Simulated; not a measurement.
# Work function of Ni(111): what the settings cost and change

Aim: the work function of Ni(111) across levels of theory at one geometry.

Main program and level: unnamed code; plane-wave DFT, PBE, built-in PAW, in the first sound run; inputs show where later runs differ.

**What experiment says.**

For Ni (clean (111) face, a compiled value), “Anisotropic work function of elemental crystals” (2019, arxiv:1902.07811) quotes earlier work: work function (clean (111) face, a compiled value) 5.36 eV.

Most raw output is cut from this account.

### 1. The starting structure

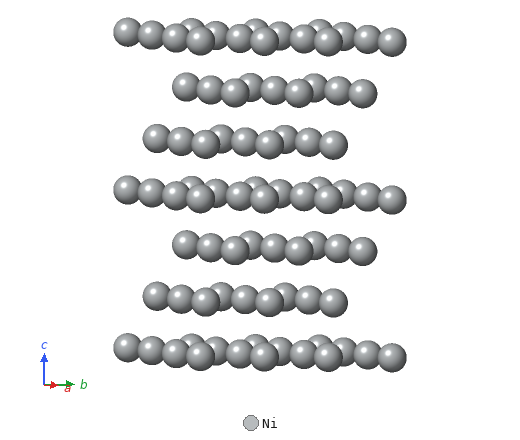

The cell as given, from the side, with the c axis up (nickel light grey). 3×3×1 cells are drawn. Some periodic images of atoms are drawn too.

The cell holds 7 atoms: 7 Ni. Its edges and angles: a = 2.489 Å, b = 2.489 Å, c = 30.194 Å, α = 90.0°, β = 90.0°, γ = 60.0°. Vacuum lies along c.

### 2. Slab, setting PBE, built-in PAW (420 eV)

A work function rests on the faint tail of the density, so the SCF threshold is tight. PBE on the default files comes first; the next runs keep the geometry and change functional or files, each at the cutoff that its files recommend; a relaxation and, for heavy metals, spin-orbit coupling close the ladder.

input.yaml reads:

```yaml
crystal:
  lattice:
    - [2.4890158698, 0.0, 0.0]
    - [1.2445079349, 2.1555509736, 0.0]
    - [0.0, 0.0, 30.1936376853]
  atoms:
    - { symbol: Ni, position: [0.0, 0.0, 0.2980760415], spin: 0.7 }
    - { symbol: Ni, position: [0.3333333333, 0.3333333333, 0.3653840277], spin: 0.7 }
    - { symbol: Ni, position: [0.6666666667, 0.6666666667, 0.4326920138], spin: 0.7 }
    - { symbol: Ni, position: [0.0, 0.0, 0.5], spin: 0.7 }
    - { symbol: Ni, position: [0.3333333333, 0.3333333333, 0.5673079862], spin: 0.7 }
    - { symbol: Ni, position: [0.6666666667, 0.6666666667, 0.6346159723], spin: 0.7 }
    - { symbol: Ni, position: [0.0, 0.0, 0.7019239585], spin: 0.7 }
magnetization:
  spin_polarized: true
kpoints:
  mp_grid: { grid: [19, 19, 1] }
hamiltonian:
  xc: pbe
scf:
  occupations: { method: fermi_dirac, width: 0.1 }
  convergence: { dr2_threshold: 1.0e-09 }
efield:
  axis: 3
  dipole_correction: true
  ramp_position: 0.97
  ramp_width: 0.06
output:
  write_potential: true
  write_density: true
  volumetric_format: npy
  elf: true
```

The run is started by

```
> dft run input.yaml --threads 4 --pin off --max-ram 6144MiB --backend cpu --events-out ev --progress --plain --runs-dir out
```

It took 2.9 min on 4 threads of Arm Neoverse N1, shared host; peak memory 1.3 GiB; 8.7 min of CPU time.

This step gave:

| Property | Result |
| --- | --- |
| energy at zero smearing | -40876.7418 eV |
| total moment | 4.552 μB |
| site moments | 0.7106, 0.7088, 0.6679, 0.6588, 0.6679, 0.7088, 0.7106 μB |
| work function, upper face | 5.066 eV |

Running mean over 2.032 Å of the planar mean; the ramp of the sawtooth is left out. Electron's electrostatic potential energy less the Fermi level against z:

| z (Å) | electron's electrostatic potential energy less the Fermi level (eV) |
| --- | --- |
| 5.0 | 5.06 |
| 7.5 | 2.23 |
| 10.0 | -10.3 |
| 12.5 | -10.4 |
| 15.0 | -10.4 |
| 17.5 | -10.4 |
| 20.0 | -10.3 |
| 22.5 | 0.462 |
| 25.0 | 5.06 |

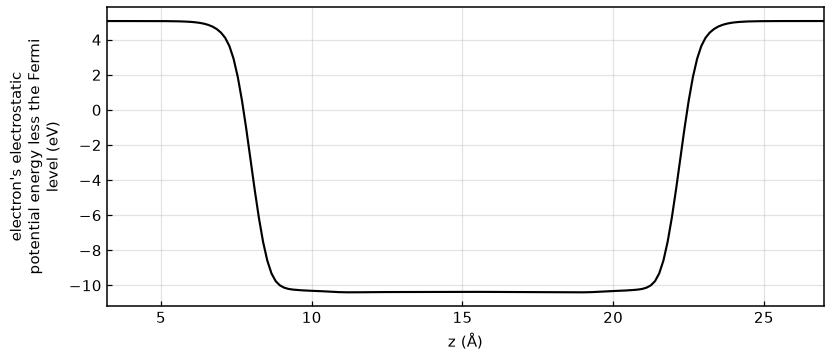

Electron's electrostatic potential energy less the Fermi level, plotted against z.

Site moment by atom:

| atom | site moment (μB) |
| --- | --- |
| Ni1 | 0.711 |
| Ni2 | 0.709 |
| Ni3 | 0.668 |
| Ni4 | 0.659 |
| Ni5 | 0.668 |
| Ni6 | 0.709 |
| Ni7 | 0.711 |

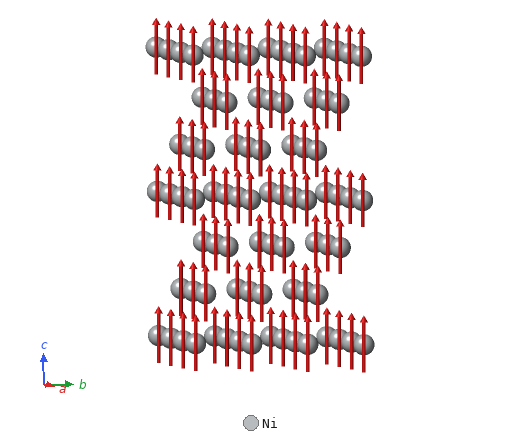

Site moment as arrows, the longest 0.711 μB. Up and down stand for the sign. Arrows give size and sign along the axis of quantisation, drawn up and down the page. 3×3×1 cells are drawn. Some periodic images of atoms are drawn too.

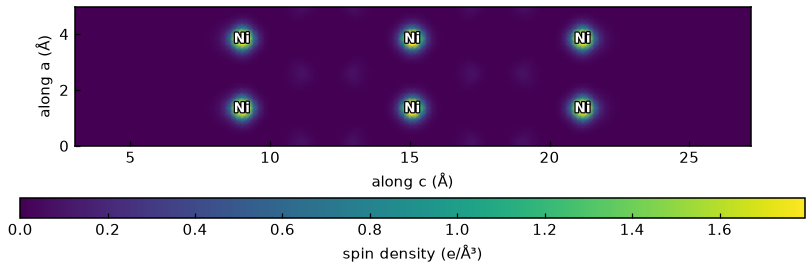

Spin density in the ca plane at fractional y = 0.000, with atoms of Ni within 0.2 Å of it. The map starts off the cell's origin, so that atoms lie inside it. The far vacuum is left out of the map.

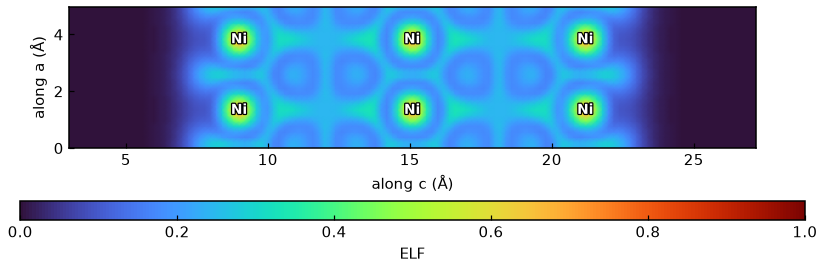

ELF in the ca plane at fractional y = 0.000, with atoms of Ni within 0.2 Å of it. It is the smooth field of the valence electrons, not physical close to the nuclei. The map starts off the cell's origin, so that atoms lie inside it. The far vacuum is left out of the map.

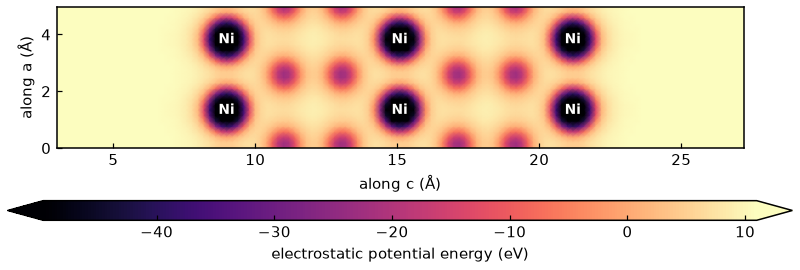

Electrostatic potential energy in the ca plane at fractional y = 0.000, with atoms of Ni within 0.2 Å of it. With pseudopotentials it is smooth inside the atoms' cores, unlike the true potential. The map starts off the cell's origin, so that atoms lie inside it. The far vacuum is left out of the map.

The work function is 5.066 eV.

### 3. Slab

This step: plane-wave DFT, LDA, built-in PAW.

Edit input.yaml of step 2 so:

```diff
@@ -18,3 +18,3 @@
 hamiltonian:
-  xc: pbe
+  xc: lda
 scf:
@@ -31,2 +31 @@
   volumetric_format: npy
-  elf: true
```

Elapsed: 3.7 min, on 4 threads; peak memory 1.3 GiB; 10 min of CPU time.

The work function is 5.453 eV, +0.387 eV from the run “PBE, built-in PAW (420 eV)”, at 1.1 times its CPU time.

### 4. Run

This step: plane-wave DFT, PBEsol, built-in PAW.

Edit input.yaml of step 3 so:

```diff
@@ -18,3 +18,3 @@
 hamiltonian:
-  xc: lda
+  xc: pbesol
 scf:
```

It took 2.9 min on 4 threads; peak memory 1.3 GiB; 8.8 min of CPU time.

The work function is 5.202 eV, +0.136 eV from the run “PBE, built-in PAW (420 eV)”, at 1.0 times its CPU time.

### 5. Run

This step: plane-wave DFT, RPBE, built-in PAW.

Edit input.yaml of step 4 so:

```diff
@@ -18,3 +18,3 @@
 hamiltonian:
-  xc: pbesol
+  xc: rpbe
 scf:
```

It took 2.8 min on 4 threads; peak memory 1.3 GiB; 8.8 min of CPU time.

The work function is 4.887 eV, -0.179 eV from the run “PBE, built-in PAW (420 eV)”, at 1.0 times its CPU time.

### 6. Run

This step: plane-wave DFT, r2SCAN, built-in PAW.

Edit input.yaml of step 5 so:

```diff
@@ -18,3 +18,3 @@
 hamiltonian:
-  xc: rpbe
+  xc: r2scan
 scf:
```

Run time: 34 min. Hardware: 4 threads; peak memory 2.9 GiB.

The work function is 4.840 eV, -0.226 eV from the run “PBE, built-in PAW (420 eV)”, at 13 times its CPU time.

### 7. Run

This step: plane-wave DFT, PBE, JTH PAW.

Edit input.yaml of step 6 so:

```diff
@@ -18,3 +18,4 @@
 hamiltonian:
-  xc: r2scan
+  xc: pbe
+  pseudopotentials: { kind: paw, source: jth }
 scf:
```

Elapsed: 4 s, on 4 threads; peak memory 0.33 GiB.

The program refused the input before any cycle.

### 8. Slab

This step: plane-wave DFT, PBE, norm-conserving.

Edit input.yaml of step 7 so:

```diff
@@ -19,3 +19,3 @@
   xc: pbe
-  pseudopotentials: { kind: paw, source: jth }
+  pseudopotentials: { kind: nc }
 scf:
```

It took 15 min on 4 threads; peak memory 5.3 GiB; 56 min of CPU time.

The work function is 5.061 eV, -0.005 eV from the run “PBE, built-in PAW (420 eV)”, at 6.5 times its CPU time.

### 9. Slab

This step: plane-wave DFT, LDA, norm-conserving.

Edit input.yaml of step 8 so:

```diff
@@ -18,3 +18,3 @@
 hamiltonian:
-  xc: pbe
+  xc: lda
   pseudopotentials: { kind: nc }
```

Wall time 14 min (4 threads); peak memory 5 GiB; 52 min of CPU time.

The work function is 5.443 eV, +0.377 eV from the run “PBE, built-in PAW (420 eV)”, at 5.9 times its CPU time.

### 10. Slab, setting PBE, all layers relaxed

This step: plane-wave DFT, PBE, built-in PAW.

Edit input.yaml of step 9 so:

```diff
@@ -18,4 +18,3 @@
 hamiltonian:
-  xc: lda
-  pseudopotentials: { kind: nc }
+  xc: pbe
 scf:
@@ -28,2 +27,5 @@
   ramp_width: 0.06
+relax:
+  f_tol: 0.01
+  max_steps: 40
 output:
```

Elapsed: 4.9 min, on 4 threads; peak memory 1.1 GiB.

The relaxation took 3 steps and lowered the energy by 0.0040 eV; the largest force on the free atoms ends at 0.0026 eV/Å.

The work function is 5.058 eV, -0.009 eV from the run “PBE, built-in PAW (420 eV)”, at 2.2 times its CPU time.

### 11. Side by side

Times are for 4 threads of Arm Neoverse N1, shared host. Results by setting:

| no. | setting | work function, upper face (eV) | time | memory (GiB) |
| --- | --- | --- | --- | --- |
| 1 | PBE, built-in PAW (420 eV) | 5.066 | 2.9 min | 1.3 |
| 2 | LDA, built-in PAW (420 eV) | 5.453 | 3.7 min | 1.3 |
| 3 | PBEsol, built-in PAW (420 eV) | 5.202 | 2.9 min | 1.3 |
| 4 | RPBE, built-in PAW (420 eV) | 4.887 | 2.8 min | 1.3 |
| 5 | r2SCAN, built-in PAW (500 eV) | 4.840 | 34 min | 2.9 |
| 6 | PBE, norm-conserving (1400 eV) | 5.061 | 15 min | 5.3 |
| 7 | LDA, norm-conserving (1333 eV) | 5.443 | 14 min | 5.0 |
| 8 | PBE, all layers relaxed | 5.058 | 4.9 min | 1.1 |

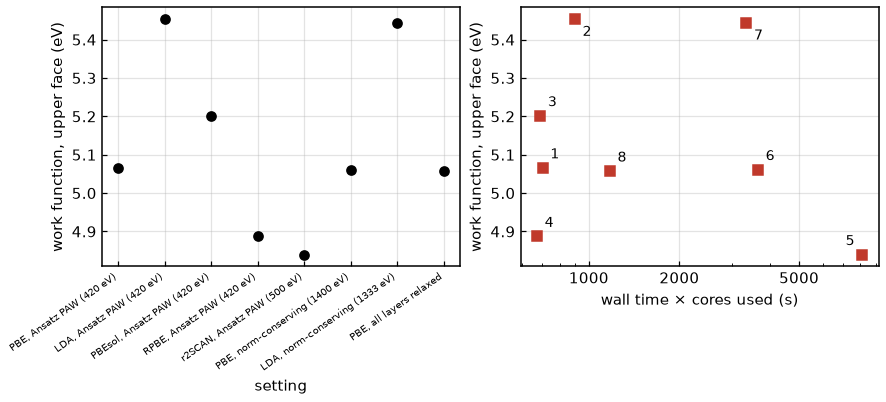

The series as plots; the last panel sets the first result against cost, with the runs numbered as in the table.

### 12. Varying the input

An input spoilt on purpose, to show how the run answers: it repeats the earlier run “PBE, built-in PAW (420 eV)” with efield.ramp_position from 0.97 to 0.475, and scf.max_iter set to 80; its output block differs too.

Edit input.yaml of step 10 so:

```diff
@@ -22,2 +22,3 @@
   convergence: { dr2_threshold: 1.0e-09 }
+  max_iter: 80
 efield:
@@ -25,7 +26,4 @@
   dipole_correction: true
-  ramp_position: 0.97
+  ramp_position: 0.475
   ramp_width: 0.06
-relax:
-  f_tol: 0.01
-  max_steps: 40
 output:
```

Elapsed: 0.33 s, on 4 threads; peak memory 0.53 GiB.

The input was rejected at the start.

The program's message: “Error: efield: ion 3 (Ni) at fractional coordinate 0.5000 along the field axis lies inside the sawtooth ramp with 2 of the planes that the density is read on at each end, [0.4657, 0.5443] — the ramp m …”

The fault put into the input: the ramp among the atoms.

### 13. Outcome

```yaml
work_function_pbe_dft_paw_420_ev: 5.066 eV
work_function_lda_dft_paw_420_ev: 5.453 eV
work_function_r2scan_dft_paw_500_ev: 4.840 eV
work_function_pbe_all_layers_relaxed: 5.058 eV
```

PBE on the default files gives 5.07 eV, and the settings tried spread the value from 4.84 to 5.45 eV. At one geometry LDA lies 0.39 eV above PBE. The choice of pseudopotentials moves the PBE value by 0.005 eV. Relaxing the layers changes it by -0.009 eV. The ladder's slabs use the tabulated experimental lattice constant (two decimals; a low-temperature value for the alkali metals). The magnetic order is the one reached from the typed start; other orders were not compared.

Comparison with the measured values:

| quantity | measured | PBE, built-in PAW (420 eV) | LDA, built-in PAW (420 eV) | PBEsol, built-in PAW (420 eV) | RPBE, built-in PAW (420 eV) | r2SCAN, built-in PAW (500 eV) | LDA, norm-conserving (1333 eV) | PBE, all layers relaxed |
| --- | --- | --- | --- | --- | --- | --- | --- | --- |
| work function (clean (111) face, a compiled value) (eV) | 5.36 | 5.07 (-0.29 eV) | 5.45 (+0.09 eV) | 5.20 (-0.16 eV) | 4.89 (-0.47 eV) | 4.84 (-0.52 eV) | 5.44 (+0.08 eV) | 5.06 (-0.30 eV) |

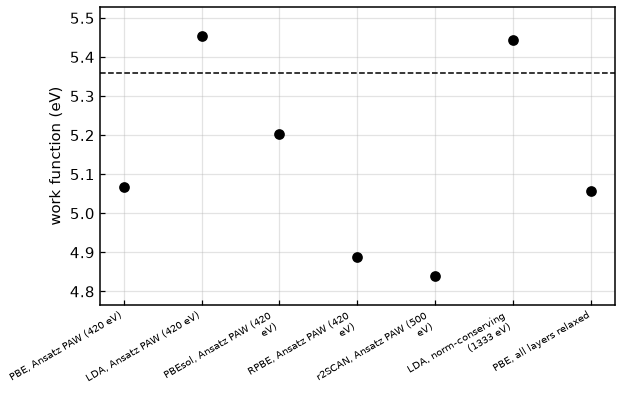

The work function by level; the dashed line is the measured value.

Measured values from arxiv:1902.07811 (2019).

How well it matches: For the work function, of the levels listed nearest comes LDA, norm-conserving (1333 eV) (+0.08 eV, good agreement) and farthest r2SCAN, built-in PAW (500 eV) (-0.52 eV, a clear miss). The grades are ours: good and fair within 3 and 7 % for the work function.

[Logs are printed without paths, hosts, clocks, repeated set-up lines and the standing remarks that a program may print on its own settings, such as how far it seeks lower states.]

[Hosts, paths, dates, database ids (printed as entryN), source tags and the programs' standing remarks are cut or masked in the printed files.]

[Maps of the electrostatic potential energy from the program leave out the sawtooth potential of an applied field or a dipole correction, so their vacuum need not be flat; planar profiles and work functions include it.]
